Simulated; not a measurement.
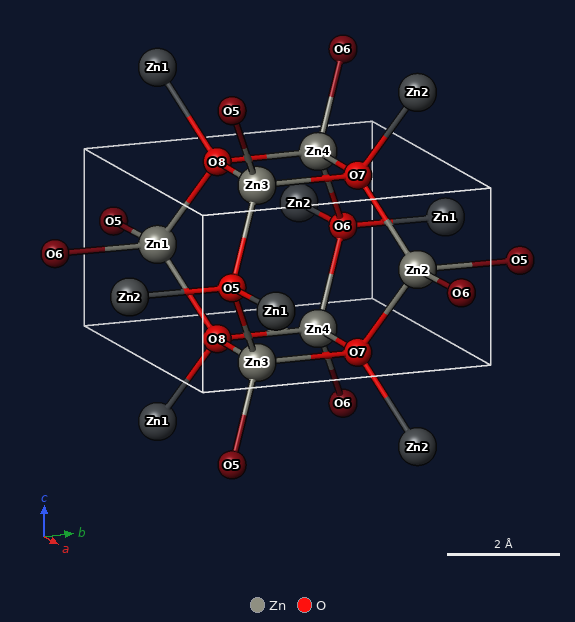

*The structure (ball-and-stick view of the cell of the calculation, seen slightly off an axis; neighbours outside the cell are drawn fainter; atoms are numbered from 1 in the order of the input).*

Near neighbours in the crystal (not all of them lie inside the picture): Zn has 4 O at 1.98 to 2.01 Å; O has 4 Zn at 1.98 to 2.01 Å.

**Run report: ZnO, single-point calculation**

ZnO (8 atoms in the cell), computed with DFT PBE, scalar-relativistic, plane waves, PAW, PAW set soft_1, no spin polarisation.

The structure derives from a Materials Project entry. Figures and captions count atoms from 1; the log counts them from 0 in places.

## Log
```
Warning: the atoms were moved onto the symmetric positions of the space group found under crystal.symmetry.tolerance 1.0e-5 (fractional; no operation is sought that the atoms, as they stand in a round, miss by more than twice it, and no atom is moved by as much as it), and the run uses the moved positions. Before a round's move an operation carried an atom to 1.29e-5 Å from where it should land, the largest such distance. Atom 4 (counting from 0) moved farthest, by 6.52e-6 Å; the longest move in fractions of the cell, of whichever atom, is 0.11 of the tolerance, in 1 round. To run the atoms as typed, lower crystal.symmetry.tolerance until the operations that they miss are no longer found, or set crystal.symmetry.detect: false (a key that needs symmetry detection or time reversal refuses this as the deck is read). The positions used, in the order of the run's atom list: position: [0.18014544445000003, 0.18014335100000006, 0.5]; position: [0.8198570076, 0.8198549142, 0.5]; position: [0.6801429924, 0.31985491419999995, 0.0]; position: [0.31985455555000003, 0.680143351, 0.0]; position: [0.82716678835, 0.17281887645, 0.5]; position: [0.17279745180000003, 0.82718821295, 0.5]; position: [0.67283321165, 0.67281887645, 0.0]; position: [0.3272025482, 0.32718821295000006, 0.0];
Engine: dft, aarch64-unknown-linux-gnu
Pseudopotentials: kind: paw
Pseudopotential: Zn, paw, valence charge 12, recommended cutoff 420 eV (normal), [file]
Pseudopotential: O, paw, valence charge 6, recommended cutoff 420 eV (normal), [file]
Functional definition: PBE
  parameter kappa = 0.804
  parameter beta = 0.06672455060314922
  exchange = pbe_x(kappa = kappa, mu = beta*pi^2/3)
  correlation = pbe_c(beta = beta)
Crystal: 8 atoms, lattice volume = 103.189 Å³
Basis set: ecut = 520 eV, 2753 PW (Γ), exchange–correlation on 90×90×50 points (8 copies of the dense FFT grid, shifted against one another)
Bands: 44, of which v1, the nominal top of the filled ones, is band 36 counted from 1 (35 counted from 0)
Symmetry: 4 space group operations
Space group: Pmn21 (ITA 31), of the structure as read, at distance tolerance 4.7e-5 Å
k-points: 80 of 288 (time reversal used)
Non-local potential: Zn, projectors of the file, l = 0: 2, l = 1: 2, l = 2: 3, l = 3: 1
Non-local potential: O, projectors of the file, l = 0: 2, l = 1: 2, l = 2: 1
PAW form: soft (Blöchl's): semilocal exchange-correlation on the pseudo side does not see the compensation charge
PAW one-centre angular grid: Zn, 590 points (default); XC on 64 Gauss nodes
PAW one-centre angular grid: O, 110 points (default); XC on 64 Gauss nodes
Initial density: superposition of atomic densities (chi_scale 0.1, normalization cell, long waves kept (reshape's long-wave potential 0.01 eV rms))
Initial wavefunctions: pseudopotential atomic-orbital guess
Functional: x = pbe(κ = 0.804, μ = 0.2195149727645171), c = pbe(β = 0.06672455060314922)
SCF iter   1: F=—  HF=-15549.051558 eV  |F-HF|=—  |Δ(HF+E_count)|=         —  Δρ=1.07e-1  dr2=6.35e0  ethr=3.10e-3  ⟨swp⟩=6.2  Hψ=15902  notcnv=0  defer=4
preconditioner: auto → Resta (q_TF=auto, 2.569 Å⁻¹)  ε∞=6.2  [insulator: Δε(μ)=1.197 eV  Ē_g=13.555 eV  σ=0.050 eV  W_gap=1.00  n_scr=38 (ndim 8)  ℏωp=31.0 eV  f_vac=0.016  D(μ)=0.00/eV (n_scr^D=0)  ε∞_Penn≈6.2]
SCF iter   2: F=—  HF=-15547.362654 eV  |F-HF|=—  |Δ(HF+E_count)|=    1.69e0  Δρ=2.33e-2  dr2=5.44e-1  ethr=3.10e-3  ⟨swp⟩=3.0  Hψ=7510  notcnv=0  defer=213
SCF iter   3: F=—  HF=-15547.107088 eV  |F-HF|=—  |Δ(HF+E_count)|=   2.56e-1  Δρ=1.87e-2  dr2=3.03e-1  ethr=7.55e-4  ⟨swp⟩=2.0  Hψ=7151  notcnv=0  defer=213
SCF iter   4: F=—  HF=-15547.085288 eV  |F-HF|=—  |Δ(HF+E_count)|=   2.18e-2  Δρ=7.80e-3  dr2=3.59e-2  ethr=4.20e-4  ⟨swp⟩=2.3  Hψ=6333  notcnv=0  defer=213
SCF iter   5: F=—  HF=-15547.113806 eV  |F-HF|=—  |Δ(HF+E_count)|=   2.85e-2  Δρ=2.46e-3  dr2=4.31e-3  ethr=4.99e-5  ⟨swp⟩=2.0  Hψ=7147  notcnv=0  defer=213
SCF iter   6: F=—  HF=-15547.114640 eV  |F-HF|=—  |Δ(HF+E_count)|=   8.34e-4  Δρ=9.84e-4  dr2=8.50e-4  ethr=5.99e-6  ⟨swp⟩=2.7  Hψ=6012  notcnv=0  defer=213
SCF iter   7: F=—  HF=-15547.114951 eV  |F-HF|=—  |Δ(HF+E_count)|=   3.11e-4  Δρ=4.24e-4  dr2=1.21e-4  ethr=1.18e-6  ⟨swp⟩=2.0  Hψ=6102  notcnv=0  defer=213
SCF iter   8: F=—  HF=-15547.114980 eV  |F-HF|=—  |Δ(HF+E_count)|=   2.94e-5  Δρ=5.19e-5  dr2=4.38e-6  ethr=1.68e-7  ⟨swp⟩=2.0  Hψ=5875  notcnv=0  defer=213
SCF iter   9: F=—  HF=-15547.114986 eV  |F-HF|=—  |Δ(HF+E_count)|=   5.46e-6  Δρ=1.57e-5  dr2=3.41e-7  ethr=6.08e-9  ⟨swp⟩=2.0  Hψ=6049  notcnv=0  defer=213
SCF iter  10: F=—  HF=-15547.114986 eV  |F-HF|=—  |Δ(HF+E_count)|=   4.09e-7  Δρ=1.88e-5  dr2=2.10e-7  ethr=1.39e-10  ⟨swp⟩=14.9  Hψ=31949  notcnv=0
SCF iter  11: F=-15547.114986 eV  HF=-15547.114986 eV  |F-HF|=7.49e-9  |Δ(HF+E_count)|=   9.20e-8  Δρ=6.01e-6  dr2=2.60e-8  ethr=1.39e-10  ⟨swp⟩=6.2  Hψ=23883  notcnv=0
SCF 1 converged in 11 iterations: F = -15547.114986 eV  dr2 = 2.60e-8
  greatest PAW one-centre occupation: 0.987 electrons in one spin orbital (limit 2), on the Zn atom at site 2 (counted from 0), in its partial waves of l = 2
```

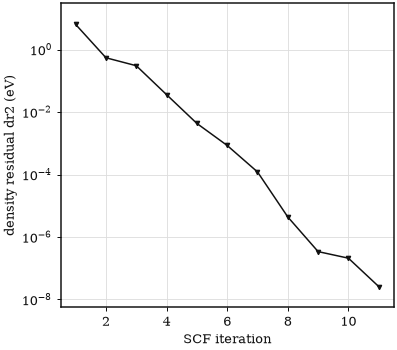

*Convergence of the self-consistent field: density residual dr2 against the SCF iteration.*

The residual falls at every step.

```
SCF converged after 11 iterations
Free energy (F): -15547.114986 eV
Harris-Foulkes:  -15547.114986 eV  (|F-HF|=7.49e-9)
Internal energy: -15547.114986 eV  (E = F + TS)
E sigma→0 (E₀):  -15547.114986 eV
Fermi energy:    6.575087 eV
--- Per-component energies (eV) ---
  E_band       = 61.177872
  E_kinetic    = 1255.133180
  E_local      = -9360.335790  (includes V_loc(G=0)·N_el)
  E_nonlocal   = 3516.092505
  E_hartree    = 3544.272636
  E_xc         = -595.248693
  E_vxc        = -563.190560  (∫ρ·V_xc dr)
  E_paw        = -8254.956675  (= ΣΔE_a)
  E_vpaw       = -1875.060946  (= ΣTr[D̂ρ^β])
  E_aug_tail   = 0.001179  (compensation charges beyond the density's cutoff)
  E_ewald      = -5652.073327
  E_smearing   = -0.000000  (= −TS)
  E_closure    = 0.000000  (closes the sum)
  Σ components = -15547.114986   (vs F -15547.114986, Δ=0.00e0)
--- Forces (eV/Å), atoms counted from 1 ---
  atom   1  Zn     0.47529011     0.47610074     0.00000000
  atom   2  Zn    -0.47645043    -0.47563926     0.00000000
  atom   3  Zn     0.47645043    -0.47563926     0.00000000
  atom   4  Zn    -0.47529011     0.47610074     0.00000000
  atom   5  O     -0.69629182     0.69749781     0.00000000
  atom   6  O      0.69916606    -0.69795940     0.00000000
  atom   7  O      0.69629182     0.69749781     0.00000000
  atom   8  O     -0.69916606    -0.69795940     0.00000000
  max |Σ_I F_I| component: 2.35e-7 eV/Å
--- Stress (GPa, compression-positive) ---
        3.617296       0.000000       0.000000
        0.000000       3.617293       0.000000
        0.000000       0.000000      -4.326700
  P = ⅓ Tr σ = 0.9693 GPa (9.693 kbar)
--- Band table (eV; the first three rows and the last of 80) ---
  k-point 0: bands = ["-11.6836", "-10.9591", "-10.9267", "-10.9267", "0.0874", "0.2576", "0.4759", "0.6777", "0.6777", "0.7507", "0.9414", "0.9414", "1.3540", "1.3540", "1.3970", "1.4400", "1.4863", "1.5366", "1.6323", "1.8205", "1.8205", "1.8565", "1.9634", "1.9634", "2.3190", "2.5531", "2.7567", "2.7567", "3.8563", "4.7373", "5.3878", "5.3878", "5.8034", "6.0188", "6.0188", "6.2066", "6.9436", "11.3864", "11.3864", "13.1831", "13.2979", "14.6692", "15.2342", "16.2306"]
  k-point 1: bands = ["-11.6269", "-10.9554", "-10.8985", "-10.8985", "0.2106", "0.2635", "0.4661", "0.7294", "0.7294", "0.7733", "0.9121", "0.9121", "1.3188", "1.4056", "1.4056", "1.4645", "1.5154", "1.5413", "1.6115", "1.7595", "1.8019", "1.8019", "1.9679", "1.9679", "2.5545", "2.6076", "2.7837", "2.7837", "3.4757", "4.5888", "5.0993", "5.0993", "5.5259", "5.7291", "5.9319", "5.9319", "7.7981", "11.7797", "11.7797", "13.3364", "13.6724", "14.5404", "14.9565", "16.1691"]
  k-point 2: bands = ["-11.4757", "-10.9578", "-10.8294", "-10.8294", "0.1922", "0.4765", "0.5942", "0.8099", "0.8099", "0.8321", "0.8884", "0.8884", "1.1691", "1.5257", "1.5649", "1.5761", "1.5761", "1.5802", "1.6078", "1.6653", "1.7583", "1.7583", "1.9519", "1.9519", "2.4310", "2.7988", "2.7988", "2.8417", "3.1732", "4.0314", "4.5926", "4.5926", "4.8607", "5.4951", "5.6610", "5.6610", "9.0502", "12.6746", "12.6746", "13.4729", "14.0056", "14.3326", "14.5450", "15.9027"]
  k-point 79: bands = ["-11.0787", "-11.0787", "-10.7444", "-10.7444", "0.2687", "0.2687", "0.4201", "0.4201", "0.8357", "0.8357", "0.9180", "0.9180", "1.0218", "1.0218", "1.1758", "1.1758", "1.7892", "1.7892", "1.8673", "1.8673", "1.9368", "1.9368", "2.0552", "2.0552", "2.4926", "2.4926", "2.7720", "2.7720", "4.1595", "4.1595", "4.7565", "4.7565", "4.9351", "4.9351", "5.0555", "5.0555", "11.6809", "11.6809", "12.1730", "12.1730", "13.7406", "13.7406", "14.4654", "14.4654"]
```

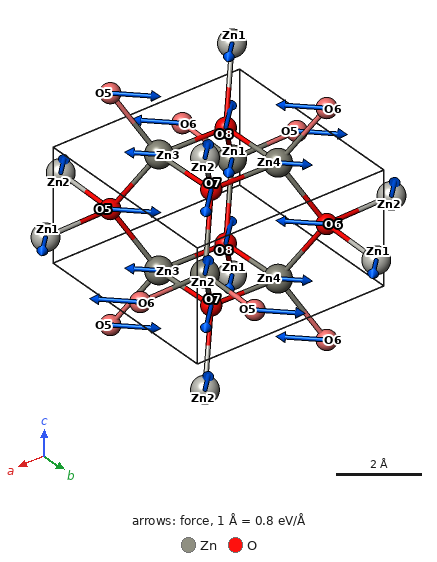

*Forces on the atoms as blue arrows (ball-and-stick view of the cell of the calculation, seen at an oblique angle; neighbours outside the cell are drawn fainter; atoms are numbered from 1 in the order of the input).*

The largest act on all 4 O atoms (0.99 eV/Å); all 4 Zn atoms (0.67 eV/Å). The geometry is not a stationary point of this energy.

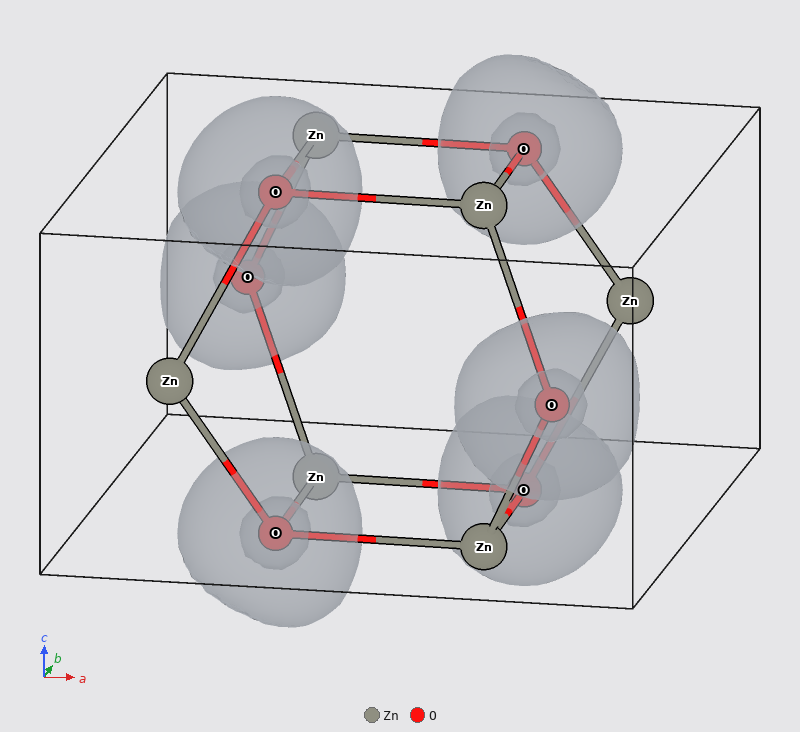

*Isosurface of the ELF at 0.65 (grey), seen slightly off an axis. Core shells and regions of very low density are left out. Sticks mark near contacts. The outline is the cell set on symmetry axes.*

Values along the shortest contacts: Zn–O (1.98 Å): the ELF is about 0.25 at the midpoint. The fields are those of the smooth PAW valence density.

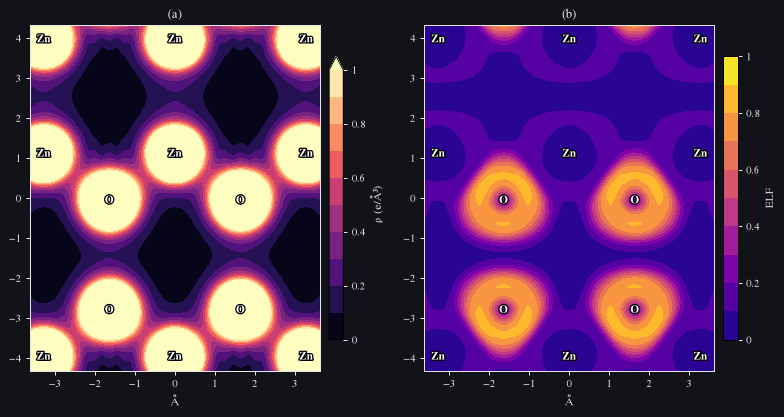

*(a) valence charge density (pseudo); (b) ELF on the (11̄0) plane of the conventional cell.*

The section cuts through Zn and O sites. Away from the nuclei the density in this plane falls to 0.02 e/Å³ at its lowest.

This output came from the following input.

## The input
```yaml
crystal:
  lattice:
    - [5.609497607, 0.0, 0.0]
    - [0.0, 5.609497607, 0.0]
    - [0.0, 0.0, 3.2793347528]
  atoms:
    - { symbol: Zn, position: [0.1801454998, 0.1801432728, 0.5] }
    - { symbol: Zn, position: [0.8198570629, 0.819854836, 0.5] }
    - { symbol: Zn, position: [0.6801430477, 0.3198549924, 0.0] }
    - { symbol: Zn, position: [0.3198546109, 0.6801434292, 0.0] }
    - { symbol: O, position: [0.8271665622, 0.172820017, 0.5] }
    - { symbol: O, position: [0.1727972257, 0.8271893535, 0.5] }
    - { symbol: O, position: [0.6728329855, 0.6728177359, 0.0] }
    - { symbol: O, position: [0.3272023221, 0.3271870724, 0.0] }
basis:
  ecutwfc: 520.0
kpoints:
  mp_grid: { grid: [6, 6, 8] }
hamiltonian:
  xc: pbe
  pseudopotentials: { kind: paw, paw: { folder: soft_1 } }
scf:
  occupations: { method: gaussian, width: 0.05 }
output:
  forces: true
  stress: true
  eigenvalues: true
  write_density: true
  write_potential: true
  elf: true
  volumetric_format: npy
```

Command:
```bash
dft run input.yaml --threads 4 --pin off --max-ram 8192MiB --backend cpu --events-out ev --progress --plain --runs-dir out
```

## Key numbers

```json
{"quantity": "outcome", "value": "converged"}
{"quantity": "space group (tolerance 0.01 Å)", "value": "P4₂/mnm (136)"}
{"quantity": "electrons treated", "value": "72"}
{"quantity": "free energy", "value": "−15547.1150 eV"}
{"quantity": "Fermi energy", "value": "6.575 eV"}
{"quantity": "gap on the k-point mesh", "value": "0.74 eV"}
{"quantity": "pressure", "value": "0.97 GPa"}
{"quantity": "largest force (length of the vector)", "value": "0.988 eV/Å"}
{"quantity": "hardware", "value": "4 threads of Arm Neoverse N1, 98 GiB of memory available, shared host"}
{"quantity": "wall time", "value": "52 s (CPU time 3.4 min)"}
{"quantity": "peak memory", "value": "0.65 GiB"}
```

The program warns: the structure was made exactly symmetric.
